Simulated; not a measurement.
# Electron–phonon renormalisation of the gap of GaN, part 2 of 5

Aim: by how much do lattice vibrations shift the gap of GaN at 0 K and on heating? The cell was relaxed beforehand at this level; its volume lies 3.4 % under that of the starting entry.

DFT LDA, scalar-relativistic, plane waves, PAW; PAW set soft_1.

So far, gap on the ground-state mesh (eV): step 2 (tight relaxation) 1.96; step 3 (effective masses) 1.96.

## (5) Phonons

input.yaml reads:

```yaml
crystal:
  lattice:
    - [0.0, 2.2276025141, 2.2276025141]
    - [2.2276025141, 0.0, 2.2276025141]
    - [2.2276025141, 2.2276025141, 0.0]
  atoms:
    - { symbol: Ga, position: [0.0, 0.0, 0.0] }
    - { symbol: "N", position: [0.25, 0.25, 0.25] }
kpoints:
  mp_grid: { grid: [12, 12, 12] }
hamiltonian:
  xc: lda
  pseudopotentials: { kind: paw, paw: { folder: soft_1 }, xc_functional: pbe }
scf:
  occupations: { method: fixed }
output:
  eigenvalues: true
phonons:
  method: dfpt
  qmesh: [4, 4, 4]
  temperatures: { t_max: 1000, t_step: 50 }
  qpath:
    path:
      - [[0.0, 0.0, 0.0], [-0.5, -0.5, 0.0], [-0.375, -0.375, 0.25]]
      - [[-0.375, 0.0, 0.375], [0.0, 0.0, 0.0], [0.0, 0.0, 0.5], [-0.5, -0.25, 0.25], [-0.5, -0.5, 0.0]]
    npoints: 10
```

The run is started by

```
> dft run input.yaml --threads 4 --pin off --max-ram 10240MiB --backend cpu --events-out ev --progress --plain --runs-dir out
```

Numbers of over 12 decimals in the logs are rounded to 6 here.

The program printed:

```text
Warning: phonons: the dynamical matrix that this run interpolates holds no multipole term above the dipole-dipole one, and a site of this crystal is no centre of inversion, so its interpolated transverse optical and acoustic branches and sound speeds can stay off near Gamma, and the density of states and the thermodynamics with them. What a run solves at a wave vector of phonons.qpoints, Gamma apart, where the deck admits one, is free of this, and under fd what a larger phonons.supercell samples
[...]
Crystal: 2 atoms, lattice volume = 22.108 Å³
Basis set: ecut = 420 eV, 411 PW (Γ), exchange–correlation on 48×48×48 points (8 copies of the dense FFT grid, shifted against one another)
Bands: 13, of which v1, the nominal top of the filled ones, is band 9 counted from 1 (8 counted from 0)
Symmetry: 24 space group operations
k-points: 72 of 1728 (time reversal used)
[...]
SCF iter   1: F=—  HF=-4082.731357 eV  |F-HF|=—  |Δ(HF+E_count)|=         —  Δρ=1.07e-1  dr2=2.22e0  ethr=3.10e-3  ⟨swp⟩=4.0  Hψ=4138  notcnv=0  defer=90
[...]
SCF iter   9: F=-4082.087849 eV  HF=-4082.087849 eV  |F-HF|=1.82e-12  |Δ(HF+E_count)|=  2.14e-11  Δρ=4.58e-8  dr2=1.79e-13  ethr=1.00e-12  ⟨swp⟩=6.1  Hψ=4876  notcnv=0
SCF 1 converged in 9 iterations: F = -4082.087849 eV  dr2 = 1.79e-13
[...]
k-points: 280 of 1728 (irreducible under 4 space group operations, time reversal used)
[...]
SCF iter   3: F=-4082.087849 eV  HF=-4082.087849 eV  |F-HF|=4.55e-13  |Δ(HF+E_count)|=    0.00e0  Δρ=2.30e-8  dr2=3.84e-14  ethr=1.00e-12  ⟨swp⟩=1.0  Hψ=8400  notcnv=0
SCF 2 converged in 3 iterations: F = -4082.087849 eV  dr2 = 3.84e-14
[...]
Bands: 10, of which v1, the nominal top of the filled ones, is band 9 counted from 1 (8 counted from 0)
k-points: 182 of 1728 (irreducible under 6 space group operations, time reversal used)
[...]
Eigensolver: Dense (182 Hₖ)
SCF iter   1: F=—  HF=-4082.089891 eV  |F-HF|=—  |Δ(HF+E_count)|=         —  Δρ=4.98e-4  dr2=9.51e-6  ethr=1.00e-1
[...]
SCF iter   4: F=-4082.089890 eV  HF=-4082.089890 eV  |F-HF|=5.45e-9  |Δ(HF+E_count)|=   1.03e-6  Δρ=1.35e-5  dr2=1.52e-8  ethr=1.31e-8
SCF 1 converged in 4 iterations: F = -4082.089890 eV  dr2 = 1.52e-8
[...]
DFPT response loops at q = (0, 0, -0.5) (fractional): preconditioner auto → Resta (q_TF=auto, 2.636 Å⁻¹)  ε∞=5.5 (no band partly filled); β = 1.00, the filter's whole step (`scf.mixing.beta` (0.50) is not read by the response loops at its default; to damp them type it under 1.00, their step now; it binds the ground state too); Broyden in place of MSR1
[...]
SCF converged after 9 iterations
Free energy (F): -4082.087849 eV
[...]
Internal energy: -4082.087849 eV  (E = F + TS)
E sigma→0 (E₀):  -4082.087849 eV
Fermi energy:    9.805453 eV
[...]
--- Band table (eV; the first three rows and the last of 72) ---
  k-point 0: bands = [... 5 lower, -3.4683, 9.8055, 9.8055, 9.8055, 11.7667, 20.1474, 20.1474, 20.1474]
  k-point 1: bands = [... 5 lower, -3.4695, 8.9955, 9.7253, 9.7253, 12.3903, 19.7771, 20.2706, 20.2706]
  k-point 2: bands = [... 5 lower, -3.4701, 7.5114, 9.5173, 9.5173, 13.3165, 19.0935, 20.5188, 20.5188]
  k-point 71: bands = [... 5 lower, -1.2721, 3.8936, 5.9120, 5.9422, 15.9946, 18.3826, 20.2309, 20.8609]
--- Phonons (Γ-DFPT): 2 representative perturbations + reference (Σ response iterations 6) ---
  ASR residual: 4.050e-5 → 0.000e0 eV/Å²; symmetrization residual: 9.120e-7 eV/Å²
  ASR residual per site (eV/Å²): 4.05e-5 1.03e-5
  Γ frequencies (cm⁻¹): 0.00 0.00 0.00 552.51 552.51 552.51
  Unit cell's response to a homogeneous field: 3 representative field directions (Σ response iterations 15)
  ε∞ (high-frequency dielectric tensor):
        5.757675     0.000000    -0.000000
        0.000000     5.757675     0.000000
       -0.000000     0.000000     5.757675
  ε⁰ (static dielectric tensor): not given — the deck does not say what the cell's rigid motions are, and on a molecule in a box or a wire the rigid rotations would enter the sum over the modes at Γ. For a crystal or a slab, whose only rigid motions are the translations, set phonons.rigid_motions: translations.
  Born effective charges Z* (e; rows j = field, columns β = displacement):
    site 0:
         2.63196    0.00000    0.00000
         0.00000    2.63196    0.00000
         0.00000    0.00000    2.63196
    site 1:
        -2.63196   -0.00000   -0.00000
        -0.00000   -2.63196   -0.00000
        -0.00000   -0.00000   -2.63196
  Z* charge neutrality: 1.742e-4 e pre-enforcement
  solved inside a basis spanned on the 12×12×12 k-mesh, on 12×12×12 k-points, its susceptibility summed on 16×16×16: ε∞ is read to err by 1.5e-2, Z* by 1.3e-2 e; Z* is corrected for what the basis lacks
  optical modes at Γ without the LO–TO term, one row a degenerate level:
      ω (cm⁻¹)  modes    IR ((D/Å)²/amu)
        552.51      3            41.1057
  optical modes at Γ + LO–TO along q̂ = [1.0000, 0.0000, 0.0000]:
      ω (cm⁻¹)  modes    IR ((D/Å)²/amu)
        552.51      2            27.4038
        731.34      1            13.7019
  optical modes at Γ + LO–TO along q̂ = [0.0000, 1.0000, 0.0000]:
      ω (cm⁻¹)  modes    IR ((D/Å)²/amu)
        552.51      2            27.4038
        731.34      1            13.7019
  optical modes at Γ + LO–TO along q̂ = [0.0000, 0.0000, 1.0000]:
      ω (cm⁻¹)  modes    IR ((D/Å)²/amu)
        552.51      2            27.4038
        731.34      1            13.7019
--- Phonons (arbitrary-q DFPT): 8 irreducible q on the 4×4×4 mesh ---
  q = [0.0000, 0.0000, 0.0000] (star 1, of the zone-centre solve; hermiticity 1.39e-7, symmetrization 6.47e-13): -0.00 0.00 0.00 552.51 552.51 552.51
  q = [0.0000, 0.0000, 0.2500] (star 8, 2 solved perturbations on 936 of 1728 k-point pairs; hermiticity 1.33e-7, symmetrization 1.25e-12): 104.40 104.40 240.15 566.76 566.76 716.16
[...]
q = [0.0000, 0.2500, 0.2500] (star 6, 4 solved perturbations in 1608 linear systems a pass and spin channel, the states on 510 of 1728 k-point pairs; hermiticity 1.79e-7, symmetrization 2.01e-13): 150.05 150.05 235.04 589.81 589.81 715.23
[...]
sum rule: each row above includes the acoustic sum rule's correction from the zone centre's row sums; it moved no ω² by more than (0.45 cm⁻¹)²
  mesh force constants: q→R imaginary residual 1.44e-18; ASR residual 4.050e-5 → 0.000e0 eV/Å²; symmetrization residual 6.217e-15 eV/Å²
  interpolated dispersion: 63 rows × 6 modes
  density of states and harmonic sums: on the 24×24×24 q-mesh, interpolated from the force constants of a 4×4×4 supercell (with the dipole–dipole term)
  largest difference from the sums on the solved wave vectors: F 8.66e-3 eV, S 1.27e-5 and C_V 3.97e-6 eV/K
  zero-point energy: 0.157479 eV/cell   skipped modes (ω ≤ 0): 3   left out of the sums: 3.62e-5 of the cell's modes: C_V's classical limit lies that fraction below 3 k_B per atom; for a crystal, a wire or a layer, F and S can be off by more, and a phonons.interpolated_qmesh denser along its periods is the remedy for the sampling
```

Elapsed: 2 min, on 4 threads of Arm Neoverse V1, shared host; peak memory 1.6 GiB; 7.9 min of CPU time.

This step gave:

* ε static absent: rigid_motions_undeclared
* lowest on path: 0 cm⁻¹
* zero point energy: 0.1575 eV/cell
* unstable on mesh: no
* share imaginary: 0
* highest frequency: 730.6 cm⁻¹
* mean frequency: 423.4 cm⁻¹
* phonon gap: 345.4, 552.5 cm⁻¹, widest gap in the spectrum
* Debye temperature moment2: 886 K, from the second moment of the spectrum
* log mean frequency: 356.2 cm⁻¹

LO-TO term included. The phonon branches at the labelled points (cm⁻¹):

```csv
point,branch 1,branch 2,branch 3,branch 4,branch 5,branch 6
Γ,0,0,0,552,552,731
X,193,193,347,616,616,689
U,183,238,316,603,645,688
jump to K,183,238,316,603,645,688
Γ,0,0,0,552,552,731
L,138,138,341,576,576,698
W,211,245,302,628,638,682
X,193,193,347,616,616,689
```

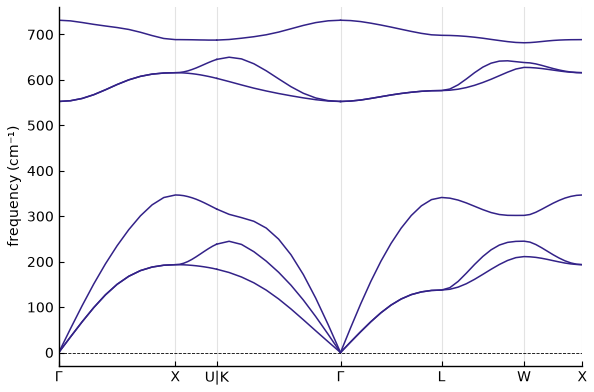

Phonon branches along the path.

The phonon density of states has structure finer than the step of the table below, so its rows give means over 50 cm⁻¹, whole bins alone (the curve runs from 5 to 735 cm⁻¹). Peaks (cm⁻¹: height): 185.0: 0.0233, 305.0: 0.0258, 605.0: 0.0289, 695.0: 0.042.

Tetrahedra on 24 24 24, mean over bins of 10 cm⁻¹. Table of phonon density of states by wavenumber; means over each step:

```csv
wavenumber (cm⁻¹),phonon density of states (1/cm⁻¹/cell)
50,7.6e-4
100,0.00370
150,0.0151
200,0.0181
250,0.00694
300,0.0135
350,0.00195
400,0
450,0
500,0
550,0.00507
600,0.0270
650,0.00793
700,0.0196
```

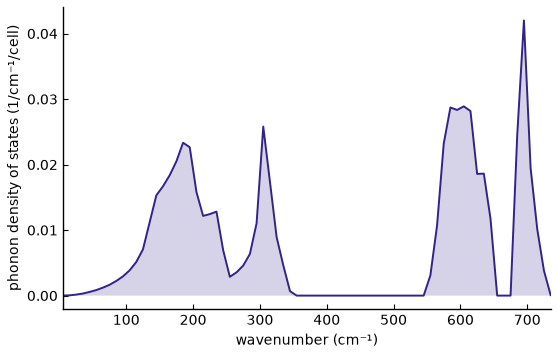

Phonon density of states, plotted against wavenumber.

## (6) Reference at rest

The undisplaced cell with the same mesh and settings, so that errors cancel in the differences.

System of this step: GaN. The cell holds 128 atoms: 64 Ga and 64 N. Its edges and angles: a = 12.601 Å, b = 12.601 Å, c = 12.601 Å, α = 60.0°, β = 60.0°, γ = 60.0°. It derives from GaN, repeated 4×4×4.

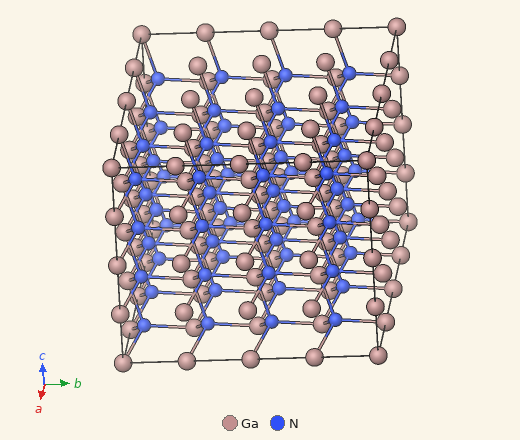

The cell of this step (gallium pink, nitrogen blue). Bonds to atoms that aren't drawn are left out. Some periodic images of atoms are drawn too.

input.yaml reads:

```yaml
crystal:
  lattice:
    - [0.0, 8.9104100564, 8.9104100564]
    - [8.9104100564, 0.0, 8.9104100564]
    - [8.9104100564, 8.9104100564, 0.0]
  atoms:
    - { symbol: Ga, position: [0.0, 0.0, 0.0] }
    - { symbol: Ga, position: [0.25, 0.0, 0.0] }
    - { symbol: Ga, position: [0.5, 0.0, 0.0] }
    - { symbol: Ga, position: [0.75, 0.0, 0.0] }
    - { symbol: Ga, position: [0.0, 0.25, 0.0] }
    - { symbol: Ga, position: [0.25, 0.25, 0.0] }
    - { symbol: Ga, position: [0.5, 0.25, 0.0] }
    - { symbol: Ga, position: [0.75, 0.25, 0.0] }
    - { symbol: Ga, position: [0.0, 0.5, 0.0] }
    - { symbol: Ga, position: [0.25, 0.5, 0.0] }
    - { symbol: Ga, position: [0.5, 0.5, 0.0] }
    - { symbol: Ga, position: [0.75, 0.5, 0.0] }
    - { symbol: Ga, position: [0.0, 0.75, 0.0] }
    - { symbol: Ga, position: [0.25, 0.75, 0.0] }
    - { symbol: Ga, position: [0.5, 0.75, 0.0] }
    - { symbol: Ga, position: [0.75, 0.75, 0.0] }
    - { symbol: Ga, position: [0.0, 0.0, 0.25] }
    - { symbol: Ga, position: [0.25, 0.0, 0.25] }
    - { symbol: Ga, position: [0.5, 0.0, 0.25] }
    - { symbol: Ga, position: [0.75, 0.0, 0.25] }
    - { symbol: Ga, position: [0.0, 0.25, 0.25] }
    - { symbol: Ga, position: [0.25, 0.25, 0.25] }
    - { symbol: Ga, position: [0.5, 0.25, 0.25] }
    - { symbol: Ga, position: [0.75, 0.25, 0.25] }
    - { symbol: Ga, position: [0.0, 0.5, 0.25] }
    - { symbol: Ga, position: [0.25, 0.5, 0.25] }
    - { symbol: Ga, position: [0.5, 0.5, 0.25] }
    - { symbol: Ga, position: [0.75, 0.5, 0.25] }
    - { symbol: Ga, position: [0.0, 0.75, 0.25] }
    - { symbol: Ga, position: [0.25, 0.75, 0.25] }
    - { symbol: Ga, position: [0.5, 0.75, 0.25] }
    - { symbol: Ga, position: [0.75, 0.75, 0.25] }
    - { symbol: Ga, position: [0.0, 0.0, 0.5] }
    - { symbol: Ga, position: [0.25, 0.0, 0.5] }
    - { symbol: Ga, position: [0.5, 0.0, 0.5] }
    - { symbol: Ga, position: [0.75, 0.0, 0.5] }
    - { symbol: Ga, position: [0.0, 0.25, 0.5] }
    - { symbol: Ga, position: [0.25, 0.25, 0.5] }
    - { symbol: Ga, position: [0.5, 0.25, 0.5] }
    - { symbol: Ga, position: [0.75, 0.25, 0.5] }
    - { symbol: Ga, position: [0.0, 0.5, 0.5] }
    - { symbol: Ga, position: [0.25, 0.5, 0.5] }
    - { symbol: Ga, position: [0.5, 0.5, 0.5] }
    - { symbol: Ga, position: [0.75, 0.5, 0.5] }
    - { symbol: Ga, position: [0.0, 0.75, 0.5] }
    - { symbol: Ga, position: [0.25, 0.75, 0.5] }
    - { symbol: Ga, position: [0.5, 0.75, 0.5] }
    - { symbol: Ga, position: [0.75, 0.75, 0.5] }
    - { symbol: Ga, position: [0.0, 0.0, 0.75] }
    - { symbol: Ga, position: [0.25, 0.0, 0.75] }
    - { symbol: Ga, position: [0.5, 0.0, 0.75] }
    - { symbol: Ga, position: [0.75, 0.0, 0.75] }
    - { symbol: Ga, position: [0.0, 0.25, 0.75] }
    - { symbol: Ga, position: [0.25, 0.25, 0.75] }
    - { symbol: Ga, position: [0.5, 0.25, 0.75] }
    - { symbol: Ga, position: [0.75, 0.25, 0.75] }
    - { symbol: Ga, position: [0.0, 0.5, 0.75] }
    - { symbol: Ga, position: [0.25, 0.5, 0.75] }
    - { symbol: Ga, position: [0.5, 0.5, 0.75] }
    - { symbol: Ga, position: [0.75, 0.5, 0.75] }
    - { symbol: Ga, position: [0.0, 0.75, 0.75] }
    - { symbol: Ga, position: [0.25, 0.75, 0.75] }
    - { symbol: Ga, position: [0.5, 0.75, 0.75] }
    - { symbol: Ga, position: [0.75, 0.75, 0.75] }
    - { symbol: "N", position: [0.0625, 0.0625, 0.0625] }
    - { symbol: "N", position: [0.3125, 0.0625, 0.0625] }
    - { symbol: "N", position: [0.5625, 0.0625, 0.0625] }
    - { symbol: "N", position: [0.8125, 0.0625, 0.0625] }
    - { symbol: "N", position: [0.0625, 0.3125, 0.0625] }
    - { symbol: "N", position: [0.3125, 0.3125, 0.0625] }
    - { symbol: "N", position: [0.5625, 0.3125, 0.0625] }
    - { symbol: "N", position: [0.8125, 0.3125, 0.0625] }
    - { symbol: "N", position: [0.0625, 0.5625, 0.0625] }
    - { symbol: "N", position: [0.3125, 0.5625, 0.0625] }
    - { symbol: "N", position: [0.5625, 0.5625, 0.0625] }
    - { symbol: "N", position: [0.8125, 0.5625, 0.0625] }
    - { symbol: "N", position: [0.0625, 0.8125, 0.0625] }
    - { symbol: "N", position: [0.3125, 0.8125, 0.0625] }
    - { symbol: "N", position: [0.5625, 0.8125, 0.0625] }
    - { symbol: "N", position: [0.8125, 0.8125, 0.0625] }
    - { symbol: "N", position: [0.0625, 0.0625, 0.3125] }
    - { symbol: "N", position: [0.3125, 0.0625, 0.3125] }
    - { symbol: "N", position: [0.5625, 0.0625, 0.3125] }
    - { symbol: "N", position: [0.8125, 0.0625, 0.3125] }
    - { symbol: "N", position: [0.0625, 0.3125, 0.3125] }
    - { symbol: "N", position: [0.3125, 0.3125, 0.3125] }
    - { symbol: "N", position: [0.5625, 0.3125, 0.3125] }
    - { symbol: "N", position: [0.8125, 0.3125, 0.3125] }
    - { symbol: "N", position: [0.0625, 0.5625, 0.3125] }
    - { symbol: "N", position: [0.3125, 0.5625, 0.3125] }
    - { symbol: "N", position: [0.5625, 0.5625, 0.3125] }
    - { symbol: "N", position: [0.8125, 0.5625, 0.3125] }
    - { symbol: "N", position: [0.0625, 0.8125, 0.3125] }
    - { symbol: "N", position: [0.3125, 0.8125, 0.3125] }
    - { symbol: "N", position: [0.5625, 0.8125, 0.3125] }
    - { symbol: "N", position: [0.8125, 0.8125, 0.3125] }
    - { symbol: "N", position: [0.0625, 0.0625, 0.5625] }
    - { symbol: "N", position: [0.3125, 0.0625, 0.5625] }
    - { symbol: "N", position: [0.5625, 0.0625, 0.5625] }
    - { symbol: "N", position: [0.8125, 0.0625, 0.5625] }
    - { symbol: "N", position: [0.0625, 0.3125, 0.5625] }
    - { symbol: "N", position: [0.3125, 0.3125, 0.5625] }
    - { symbol: "N", position: [0.5625, 0.3125, 0.5625] }
    - { symbol: "N", position: [0.8125, 0.3125, 0.5625] }
    - { symbol: "N", position: [0.0625, 0.5625, 0.5625] }
    - { symbol: "N", position: [0.3125, 0.5625, 0.5625] }
    - { symbol: "N", position: [0.5625, 0.5625, 0.5625] }
    - { symbol: "N", position: [0.8125, 0.5625, 0.5625] }
    - { symbol: "N", position: [0.0625, 0.8125, 0.5625] }
    - { symbol: "N", position: [0.3125, 0.8125, 0.5625] }
    - { symbol: "N", position: [0.5625, 0.8125, 0.5625] }
    - { symbol: "N", position: [0.8125, 0.8125, 0.5625] }
    - { symbol: "N", position: [0.0625, 0.0625, 0.8125] }
    - { symbol: "N", position: [0.3125, 0.0625, 0.8125] }
    - { symbol: "N", position: [0.5625, 0.0625, 0.8125] }
    - { symbol: "N", position: [0.8125, 0.0625, 0.8125] }
    - { symbol: "N", position: [0.0625, 0.3125, 0.8125] }
    - { symbol: "N", position: [0.3125, 0.3125, 0.8125] }
    - { symbol: "N", position: [0.5625, 0.3125, 0.8125] }
    - { symbol: "N", position: [0.8125, 0.3125, 0.8125] }
    - { symbol: "N", position: [0.0625, 0.5625, 0.8125] }
    - { symbol: "N", position: [0.3125, 0.5625, 0.8125] }
    - { symbol: "N", position: [0.5625, 0.5625, 0.8125] }
    - { symbol: "N", position: [0.8125, 0.5625, 0.8125] }
    - { symbol: "N", position: [0.0625, 0.8125, 0.8125] }
    - { symbol: "N", position: [0.3125, 0.8125, 0.8125] }
    - { symbol: "N", position: [0.5625, 0.8125, 0.8125] }
    - { symbol: "N", position: [0.8125, 0.8125, 0.8125] }
kpoints:
  mp_grid: { grid: [2, 2, 2] }
hamiltonian:
  xc: lda
  pseudopotentials: { kind: paw, paw: { folder: soft_1 }, xc_functional: pbe }
scf:
  occupations: { method: gaussian, width: 0.01 }
  n_extra_bands: 32
output:
  stress: true
  eigenvalues: true
  eigenstates: { kpoints: [[0.0, 0.0, 0.0], [0.0, 0.0, 0.0]] }
```

The program printed:

```text
[...]
Crystal: 128 atoms, lattice volume = 1414.891 Å³
Basis set: ecut = 420 eV, 27581 PW (Γ)
Bands: 608, of which v1, the nominal top of the filled ones, is band 576 counted from 1 (575 counted from 0)
Symmetry: 1536 space group operations
[...]
k-points: 3 of 8
[...]
SCF iter   1: F=—  HF=-261294.790814 eV  |F-HF|=—  |Δ(HF+E_count)|=         —  Δρ=1.07e-1  dr2=1.42e2  ethr=3.10e-3  ⟨swp⟩=5.3  Hψ=6203  notcnv=0  defer=6
[...]
SCF iter  10: F=-261253.591419 eV  HF=-261253.591419 eV  |F-HF|=2.91e-11  |Δ(HF+E_count)|=   8.56e-9  Δρ=1.74e-7  dr2=5.39e-10  ethr=1.33e-12  ⟨swp⟩=1.0  Hψ=5320  notcnv=0
SCF 1 converged in 10 iterations: F = -261253.591419 eV  dr2 = 5.39e-10
[...]
SCF converged after 10 iterations
Free energy (F): -261253.591419 eV
[...]
Internal energy: -261253.591419 eV  (E = F + TS)
E sigma→0 (E₀):  -261253.591419 eV
Fermi energy:    10.786584 eV
[...]
--- Stress (GPa, compression-positive) ---
       -0.012509       0.000000       0.000000
        0.000000      -0.012509       0.000000
        0.000000       0.000000      -0.012509
  P = ⅓ Tr σ = -0.0125 GPa (-0.125 kbar)
--- Band table (eV) ---
  k-point 0: bands = [... 572 lower, 9.2545, 9.8061, 9.8061, 9.8061, 11.7670, 13.0735, 13.0735, 13.0735, ... 28 higher]
  k-point 1: bands = [... 572 lower, 9.6339, 9.6339, 9.6339, 9.6339, 12.8654, 12.8654, 13.8193, 13.8193, ... 28 higher]
  k-point 2: bands = [... 572 lower, 9.5849, 9.5849, 9.5849, 9.5849, 13.2211, 13.2211, 13.6442, 13.6442, ... 28 higher]
```

Elapsed: 6.6 min, on 4 threads; peak memory 6.2 GiB.

Numbers from this step:

| Quantity | Value |
| --- | --- |
| free energy | -261253.5914 eV |
| pressure | -0.01251 GPa |
| energy per atom | -2041.0437 eV |

From the run's Fermi level; bands 1 to 576 are filled. Levels at the listed points:

```csv
k1,k2,k3,band 574 (eV),band 575 (eV),band 576 (eV),band 577 (eV),band 578 (eV),band 579 (eV)
0,0,0,-0.9805,-0.9805,-0.9805,0.9804,2.287,2.287
0,0,0,-0.9805,-0.9805,-0.9805,0.9804,2.287,2.287
```

The run ends at a pressure of -0.01 GPa.

(Part 2 of 5 ends here.)

[Launcher and loader lines and one remark on files are left out of these logs.]

[Logs are printed without paths, hosts, clocks, repeated set-up lines and the standing remarks that a program may print on its own settings, such as how far it seeks lower states.]

[Hosts, paths, dates, database ids (printed as entryN), source tags and the programs' standing remarks are cut or masked in the printed files.]
